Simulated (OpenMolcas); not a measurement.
**Multiconfigurational calculation, with input and output: V²⁺**

System: V²⁺, among 6 point charges of −2 e at 1.66 Å, octahedron (Oh), whose field is part of the energies.
Method: state-averaged CASSCF, active space 3 electrons in the shell 3d, basis ANO-RCC-VDZP, DKH2 scalar Hamiltonian, spin-orbit coupling by RASSI with atomic mean-field integrals (OpenMolcas).

Input file:
```
&GATEWAY
Coord
1

V 0.0 0.0 0.0
Basis=ANO-RCC-VDZP
Group=XYZ
NoMove
AngMom=0.0 0.0 0.0
AMFI
XField
3 Angstrom 0
1.660000 0.000000 0.000000 -2.000000
0.000000 1.660000 0.000000 -2.000000
0.000000 0.000000 1.660000 -2.000000
&SEWARD
&RASSCF
FileOrb=start.orb
Symmetry=1
Spin=4
nActEl=3 0 0
Inactive=3 6
Ras2=5 0
CIRoot=10 10 1
SDav=10
CIMx=300
Iter=120 100
PrWF=0.3
OrbListing=Nothing
MaxOrb=0
SupSym
1
10 4 5 6 7 8 11 12 13 14 15
0
>>> COPY $Project.JobIph JOB001
&RASSCF
FileOrb=start.orb
Symmetry=1
Spin=2
nActEl=3 0 0
Inactive=3 6
Ras2=5 0
CIRoot=40 40 1
SDav=40
CIMx=300
Iter=120 100
PrWF=0.3
OrbListing=Nothing
MaxOrb=0
SupSym
1
10 4 5 6 7 8 11 12 13 14 15
0
>>> COPY $Project.JobIph JOB002
&RASSI
NrOfJobIphs=2 10 40
1 2 3 4 5 6 7 8 9 10
1 2 3 4 5 6 7 8 9 10 11 12 13 14 15 16 17 18 19 20 21 22 23 24 25 26 27
28 29 30 31 32 33 34 35 36 37 38 39 40
IphNames
JOB001
JOB002
EJob
SpinOrbit
DIPRint=1.0
SOCoupling=1000.0
Subsets=2
Property=9
'ANGMOM' 1 'ANGMOM' 2 'ANGMOM' 3 'MLTPL  1' 1 'MLTPL  1' 2 'MLTPL  1' 3
'AMFI' 1 'AMFI' 2 'AMFI' 3
SOProperty=3
'ANGMOM' 1 'ANGMOM' 2 'ANGMOM' 3
```

The file start.orb holds starting orbitals from an earlier step. A driver script formed the levels outside the program, from RASSI's spin-orbit matrix and the active-space energies, averaged over the components of each term or state.

Hardware: 1 CPU thread, shared host.

Launched with:
```bash
OMP_NUM_THREADS=1 MOLCAS_MEM=1689 MOLCAS_PROJECT=a pymolcas a.inp > a.log  # once for each step of the input, in one work folder
```

The program's output (extracts):
```
--- SEWARD ---
Basis set label: V.ANO-RCC...5S4P2D1F.

      Electronic valence basis set:
      ------------------
      Associated Effective Charge  23.000000 au
      Associated Actual Charge     23.000000 au
      Nuclear Model: Point charge

      Shell  nPrim  nBasis  Cartesian Spherical Contaminant
         s      21       5        X
         p      15       4        X
         d      10       2                 X
         f       6       1                 X
                  Relativistic Douglas-Kroll-Hess integrals:
                    - DKH order of Hamiltonian: 2
                    - DKH order of Properties : 0
                  Atomic mean-field integrals
--- RASSCF ---
Wave function specifications:
      -----------------------------

      Number of closed shell electrons          18
      Number of electrons in active shells       3
      Max number of holes in RAS1 space          0
      Max nr of electrons in RAS3 space          0
      Number of inactive orbitals                9
      Number of active orbitals                  5
      Number of secondary orbitals              20
      Spin quantum number                      1.5
      State symmetry                             1
Orbital specifications:
      -----------------------

      Symmetry species                           1   2
                                                ag  au
      Frozen orbitals                            0   0
      Inactive orbitals                          3   6
      Active orbitals                            5   0
      RAS1 orbitals                              0   0
      RAS2 orbitals                              5   0
      RAS3 orbitals                              0   0
      Secondary orbitals                         7  13
      Deleted orbitals                           0   0
      Number of basis functions                 15  19
      Number of CSFs                            10
      Number of root(s) required                10
      Iter CI   SX   CI       RASSCF       Energy    max ROT     max BLB   max BLB  Level Ln srch  Step   QN
          iter iter root      energy       change     param      element    value   shift minimum  type update
 Nr of preliminary CI iterations:   1
        1   1    7    0  -955.09806716    0.00E+00  -1.40E-01*   6  12 2 -1.28E-01*  0.25   0.00    SX    NO
        2   1    6    0  -955.14252795   -4.45E-02*  7.95E-02    7  14 1 -2.77E-02*  0.24   0.00    SX    NO
        3   1    6    0  -955.15196154   -9.43E-03* -3.23E-02    5  11 2 -3.10E-02*  0.19   0.00    SX    NO
        4   1    6    0  -955.15357972   -1.62E-03*  1.68E-02    4  11 1 -5.87E-03*  0.19   0.00    SX    NO
        5   1    6    0  -955.15385287   -2.73E-04* -5.24E-03    6  12 2 -8.78E-03*  0.18   0.89    QN   YES
        6   1    5    0  -955.15391929   -6.64E-05*  6.91E-04    6  12 2 -1.38E-03*  0.18   1.16    QN   YES
        7   1    4    0  -955.15392098   -1.69E-06*  7.96E-05    4  10 2 -7.43E-05   0.18   1.04    QN   YES
        8   1    4    0  -955.15392100   -1.58E-08*  2.62E-05    6   9 2  1.00E-05   0.18   1.22    QN   YES
        9   1    3    0  -955.15392100   -6.51E-10   3.00E-07    4  10 2  6.88E-07   0.18   1.01    QN   YES
      Convergence after  9 iterations
       10   1    3    0  -955.15392100   -4.55E-13   3.00E-07    6  12 2  1.09E-07   0.18   1.01    QN   YES
      Natural orbitals and occupation numbers for root  1
      sym 1:   1.000000   1.000000   0.000000   1.000000   0.000000
      Natural orbitals and occupation numbers for root  2
      sym 1:   1.000000   0.047549   0.952451   0.952451   0.047549
      Natural orbitals and occupation numbers for root  3
      sym 1:   1.000000   0.952155   0.952155   0.047845   0.047845
::    RASSCF root number  1 Total energy:   -955.26429744
::    RASSCF root number  2 Total energy:   -955.19665271
::    RASSCF root number  3 Total energy:   -955.19665271
::    RASSCF root number  4 Total energy:   -955.19665271
::    RASSCF root number  5 Total energy:   -955.15791559
::    RASSCF root number  6 Total energy:   -955.15791559
::    RASSCF root number  7 Total energy:   -955.15791559
::    RASSCF root number  8 Total energy:   -955.07040254
::    RASSCF root number  9 Total energy:   -955.07040254
::    RASSCF root number 10 Total energy:   -955.07040254
--- RASSCF ---
Wave function specifications:
      -----------------------------

      Number of closed shell electrons          18
      Number of electrons in active shells       3
      Max number of holes in RAS1 space          0
      Max nr of electrons in RAS3 space          0
      Number of inactive orbitals                9
      Number of active orbitals                  5
      Number of secondary orbitals              20
      Spin quantum number                      0.5
      State symmetry                             1
Orbital specifications:
      -----------------------

      Symmetry species                           1   2
                                                ag  au
      Frozen orbitals                            0   0
      Inactive orbitals                          3   6
      Active orbitals                            5   0
      RAS1 orbitals                              0   0
      RAS2 orbitals                              5   0
      RAS3 orbitals                              0   0
      Secondary orbitals                         7  13
      Deleted orbitals                           0   0
      Number of basis functions                 15  19
      Number of CSFs                            40
      Number of root(s) required                40
      Iter CI   SX   CI       RASSCF       Energy    max ROT     max BLB   max BLB  Level Ln srch  Step   QN
          iter iter root      energy       change     param      element    value   shift minimum  type update
 Nr of preliminary CI iterations:   1
        1   1    4    0  -955.06766789    0.00E+00   3.12E-02    8  15 1 -1.30E-02*  0.13   0.00    SX    NO
        2   1    6    0  -955.06870210   -1.03E-03*  1.25E-02    4  12 2 -1.70E-02*  0.12   0.00    SX    NO
        3   1    6    0  -955.06882518   -1.23E-04*  8.47E-03    4  12 2  7.92E-03*  0.13   0.00    SX    NO
        4   1    6    0  -955.06886614   -4.10E-05* -6.08E-03    4  12 2 -6.64E-03*  0.12   0.00    SX    NO
        5   1    6    0  -955.06888553   -1.94E-05* -2.50E-03    4  12 2  4.48E-03*  0.13   0.58    LS   YES
        6   1    5    0  -955.06890537   -1.98E-05*  1.67E-04    4  12 2 -9.50E-05   0.13   1.01    QN   YES
        7   1    4    0  -955.06890542   -5.15E-08* -4.80E-05    4  12 2 -3.49E-05   0.13   1.30    QN   YES
        8   1    3    0  -955.06890542   -3.11E-09   6.40E-07    4   9 2  9.83E-07   0.13   1.00    QN   YES
      Convergence after  8 iterations
        9   1    3    0  -955.06890542   -2.16E-12   6.40E-07    4   9 2  2.41E-07   0.13   1.00    QN   YES
      Natural orbitals and occupation numbers for root  1
      sym 1:   1.004907   0.027913   0.975092   0.988081   0.004007
      Natural orbitals and occupation numbers for root  2
      sym 1:   0.973813   0.004007   1.003628   0.990639   0.027913
      Natural orbitals and occupation numbers for root  3
      sym 1:   0.994159   0.008585   0.988112   1.001683   0.007461
::    RASSCF root number  1 Total energy:   -955.20835710
::    RASSCF root number  2 Total energy:   -955.20835710
::    RASSCF root number  3 Total energy:   -955.20532994
::    RASSCF root number  4 Total energy:   -955.20532994
::    RASSCF root number  5 Total energy:   -955.20532994
::    RASSCF root number  6 Total energy:   -955.17947085
::    RASSCF root number  7 Total energy:   -955.17947085
::    RASSCF root number  8 Total energy:   -955.17947085
::    RASSCF root number  9 Total energy:   -955.14862211
::    RASSCF root number 10 Total energy:   -955.13406449
::    RASSCF root number 11 Total energy:   -955.13406449
::    RASSCF root number 12 Total energy:   -955.13406449
::    RASSCF root number 13 Total energy:   -955.13003811
::    RASSCF root number 14 Total energy:   -955.13003811
::    RASSCF root number 15 Total energy:   -955.13003811
::    RASSCF root number 16 Total energy:   -955.12963087
::    RASSCF root number 17 Total energy:   -955.12963087
::    RASSCF root number 18 Total energy:   -955.10220633
::    RASSCF root number 19 Total energy:   -955.10220633
::    RASSCF root number 20 Total energy:   -955.10220633
::    RASSCF root number 21 Total energy:   -955.08318869
::    RASSCF root number 22 Total energy:   -955.08318869
::    RASSCF root number 23 Total energy:   -955.08318869
::    RASSCF root number 24 Total energy:   -955.07746426
::    RASSCF root number 25 Total energy:   -955.03718784
::    RASSCF root number 26 Total energy:   -955.03718784
::    RASSCF root number 27 Total energy:   -955.02020566
::    RASSCF root number 28 Total energy:   -955.02020566
::    RASSCF root number 29 Total energy:   -955.02020566
::    RASSCF root number 30 Total energy:   -954.99600177
--- RASSI ---
SPIN-FREE ENERGIES:
  (Shifted by EMIN (a.u.) =       -955.2642974393)

 SF State       Relative EMIN(au)   Rel lowest level(eV)    D:o, cm**(-1)      L_eff

     1             0.0000000000        0.0000000000              0.0000         2.7
    11             0.0559403420        1.5222142534          12277.4859         3.7
    12             0.0559403420        1.5222142534          12277.4859         3.7
    13             0.0589674971        1.6045873404          12941.8697         3.8
    14             0.0589674971        1.6045873404          12941.8697         3.8
    15             0.0589674971        1.6045873404          12941.8697         3.8
     2             0.0676447260        1.8407067673          14846.3013         2.8
     3             0.0676447260        1.8407067673          14846.3013         2.8
     4             0.0676447260        1.8407067673          14846.3013         2.8
    16             0.0848265906        2.3082491219          18617.2847         3.3
    17             0.0848265906        2.3082491219          18617.2847         3.3
    18             0.0848265906        2.3082491219          18617.2847         3.3
     5             0.1063818470        2.8947975285          23348.1167         1.9
     6             0.1063818470        2.8947975285          23348.1167         1.9
     7             0.1063818470        2.8947975285          23348.1167         1.9
    19             0.1156753338        3.1476861878          25387.8012         3.8
    20             0.1302329461        3.5438189994          28582.8278         3.9
    21             0.1302329461        3.5438189994          28582.8278         3.9
    22             0.1302329461        3.5438189994          28582.8278         3.9
    23             0.1342593319        3.6533825388          29466.5174         4.1
    24             0.1342593319        3.6533825388          29466.5174         4.1
    25             0.1342593319        3.6533825388          29466.5174         4.1
    26             0.1346665654        3.6644639255          29555.8948         3.6
    27             0.1346665654        3.6644639255          29555.8948         3.6
    28             0.1620911087        4.4107237660          35574.8863         3.4
    29             0.1620911087        4.4107237660          35574.8863         3.4
    30             0.1620911087        4.4107237660          35574.8863         3.4
    31             0.1811087482        4.9282200994          39748.7757         2.6
    32             0.1811087482        4.9282200994          39748.7757         2.6
    33             0.1811087482        4.9282200994          39748.7757         2.6
    34             0.1868331788        5.0839897914          41005.1430         2.9
     9             0.1938949034        5.2761491086          42555.0125         2.2
     8             0.1938949034        5.2761491086          42555.0125         2.2
    10             0.1938949034        5.2761491086          42555.0125         2.2
    35             0.2271095979        6.1799669879          49844.7953         2.3
    36             0.2271095979        6.1799669879          49844.7953         2.3
    37             0.2440917841        6.6420758161          53571.9543         4.3
    38             0.2440917841        6.6420758161          53571.9543         4.3
    39             0.2440917841        6.6420758161          53571.9543         4.3
    40             0.2682956687        7.3006970704          58884.0930         3.4
Eigenvalues of complex Hamiltonian:
   -----------------------------------
  (Shifted by EMIN (a.u.) =       -955.2642974393)

 SO State       Relative EMIN(au)   Rel lowest level(eV)    D:o, cm**(-1)     J-value

     1            -0.0000185696        0.0000000000              0.0000         2.5
     2            -0.0000185696        0.0000000000              0.0000         2.6
     3            -0.0000185696        0.0000000000              0.0000         2.6
     4            -0.0000185696        0.0000000000              0.0000         2.5
     5             0.0558687738        1.5207720892          12265.8541         2.7
     6             0.0558687738        1.5207720892          12265.8541         2.7
     7             0.0558687738        1.5207720892          12265.8541         3.3
     8             0.0558687738        1.5207720892          12265.8541         3.3
     9             0.0588683588        1.6023949548          12924.1869         3.1
    10             0.0588683588        1.6023949548          12924.1869         3.1
    11             0.0588683588        1.6023949547          12924.1869         3.3
    12             0.0588683588        1.6023949547          12924.1869         3.3
    13             0.0590503245        1.6073464947          12964.1238         2.9
    14             0.0590503245        1.6073464947          12964.1238         2.9
    15             0.0674415711        1.8356839469          14805.7895         2.3
    16             0.0674415711        1.8356839469          14805.7895         2.3
    17             0.0675643983        1.8390262431          14832.7470         2.7
    18             0.0675643983        1.8390262431          14832.7470         2.6
    19             0.0675643983        1.8390262431          14832.7470         2.4
    20             0.0675643983        1.8390262431          14832.7470         2.4
    21             0.0677842145        1.8450077487          14880.9911         2.8
    22             0.0677842145        1.8450077487          14880.9911         2.8
    23             0.0678089563        1.8456810065          14886.4213         2.5
    24             0.0678089563        1.8456810065          14886.4213         2.5
    25             0.0678089563        1.8456810064          14886.4213         3.0
    26             0.0678089563        1.8456810064          14886.4213         3.0
    27             0.0846846941        2.3048932265          18590.2176         2.6
    28             0.0846846941        2.3048932264          18590.2176         2.6
    29             0.0846846941        2.3048932264          18590.2176         2.6
    30             0.0846846941        2.3048932265          18590.2176         2.6
    31             0.0850876984        2.3158595330          18678.6668         2.9
    32             0.0850876984        2.3158595330          18678.6668         2.9
    33             0.1063441413        2.8942768096          23343.9168         2.2
    34             0.1063441413        2.8942768096          23343.9168         1.7
    35             0.1063441413        2.8942768096          23343.9168         1.9
    36             0.1063441413        2.8942768096          23343.9168         2.4
    37             0.1063563986        2.8946103469          23346.6069         2.1
    38             0.1063563986        2.8946103469          23346.6069         2.1
    39             0.1064251183        2.8964803070          23361.6892         2.1
    40             0.1064251183        2.8964803070          23361.6892         2.1
    41             0.1064251183        2.8964803070          23361.6892         1.9
Weights of the five most important spin-orbit-free states for each spin-orbit state.

 SO State  Total energy (au)           Spin-free states, spin, and weights
 -------------------------------------------------------------------------------------------------------
    1        -0.000019       1 1.5  0.9998    4 1.5  0.0001    3 1.5  0.0000    2 1.5  0.0000   17 0.5  0.0000
    2        -0.000019       1 1.5  0.9998    2 1.5  0.0001    3 1.5  0.0000    4 1.5  0.0000   18 0.5  0.0000
    3        -0.000019       1 1.5  0.9998    3 1.5  0.0001    2 1.5  0.0000    4 1.5  0.0000   16 0.5  0.0000
    4        -0.000019       1 1.5  0.9998    4 1.5  0.0001    3 1.5  0.0001    2 1.5  0.0000   17 0.5  0.0000
    5         0.055869      12 0.5  0.9939    2 1.5  0.0026    3 1.5  0.0017   15 0.5  0.0005   13 0.5  0.0005
    6         0.055869      12 0.5  0.9939    2 1.5  0.0026    3 1.5  0.0017   15 0.5  0.0005   13 0.5  0.0005
    7         0.055869      11 0.5  0.9939    4 1.5  0.0028    3 1.5  0.0013   14 0.5  0.0006   13 0.5  0.0004
    8         0.055869      11 0.5  0.9939    4 1.5  0.0028    3 1.5  0.0013   14 0.5  0.0006   13 0.5  0.0004
    9         0.058868      15 0.5  0.5791   14 0.5  0.2623   13 0.5  0.1551   12 0.5  0.0011    2 1.5  0.0006
   10         0.058868      15 0.5  0.5792   14 0.5  0.2622   13 0.5  0.1551   12 0.5  0.0011    2 1.5  0.0006
   11         0.058868      13 0.5  0.5092   14 0.5  0.4021   15 0.5  0.0852   11 0.5  0.0011    4 1.5  0.0006
   12         0.058868      13 0.5  0.5093   14 0.5  0.4021   15 0.5  0.0852   11 0.5  0.0011    4 1.5  0.0006
```

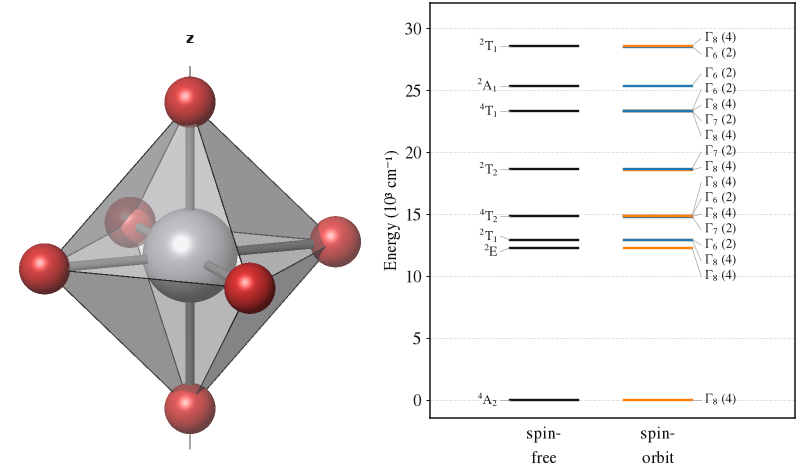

V²⁺ (3d³) among 6 point charges of −2 e at 1.66 Å, arranged as: octahedron (Oh), with its levels. Labels give the representation in O, Td, D4 or D3 as the site allows (double group for half-integer spin) where it could be assigned and, in brackets, the degeneracy; spin-free states, where drawn, share the zero of the spin-orbit levels. The ground level is Γ₈, 4-fold degenerate, 100 % from states of spin multiplicity 4. The next level lies at 12,300 cm⁻¹ (Γ₈). The lowest spin-free state is ⁴A₂, from the free-ion F term; of the same spin there follow at 14,800 cm⁻¹ (⁴T₂) and 23,300 cm⁻¹ (⁴T₁) above it.

Summary:

- outcome: converged
- energy of the lowest spin-free term: −955.26430 hartree
- energy of the lowest spin-orbit level: −955.26432 hartree
- largest spread among components of a term: 0.0 cm⁻¹
- wall time: 8.2 s

Notes:

Without dynamic correlation the splittings between terms come out too large, often by 20 to 50 %. To bear in mind: point charges lack covalency, field too small at true ligand charges.
